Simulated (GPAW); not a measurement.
# Momentum dependence of losses in Ta

Ta (space group Im3̄m, No. 229), with a = 3.303 Å. GPAW computed the loss function with LDA in the random-phase approximation, with local fields, on 15 × 15 × 15 k-points and with Lorentzian lines of 0.30 eV full width. Each curve belongs to one momentum that the fast electron hands over, and is widened by a Gaussian of 0.8 eV, much as a spectrometer would do.

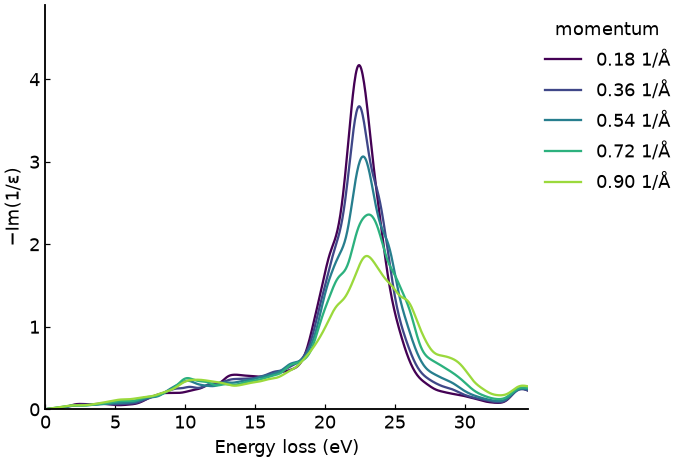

| momentum (1/Å) | highest point (eV) | its height |
| --- | --- | --- |
| 0.18 | 22.5 | 4.17 |
| 0.36 | 22.5 | 3.67 |
| 0.54 | 22.8 | 3.06 |
| 0.72 | 23.2 | 2.36 |
| 0.90 | 23.0 | 1.86 |

The highest point moves up with momentum, from 22.5 to 23.0 eV. Its height falls with each step. The momentum points along a face diagonal of the cube.

The run also holds a curve at 1.08 1/Å, not shown here. Small ripples in the curves can come from the mesh.

Measured cost of this study's runs, whether or not they are used above (GPAW, LDA, Ta, 1 atom, cutoff 500 eV), all on 1 thread of Arm Neoverse V1, shared host:

| run | k-mesh | local-field cutoff | wall time |
| --- | --- | --- | --- |
| SCF | 9×9×9 | – | 4.4 s |
| states at fixed density | 15×15×15 | – | 22 s |
| loss spectrum | 15×15×15 | 50 eV | 72 s |

Each time is that of one step. Some steps read the files of earlier runs, which need not all be listed here.
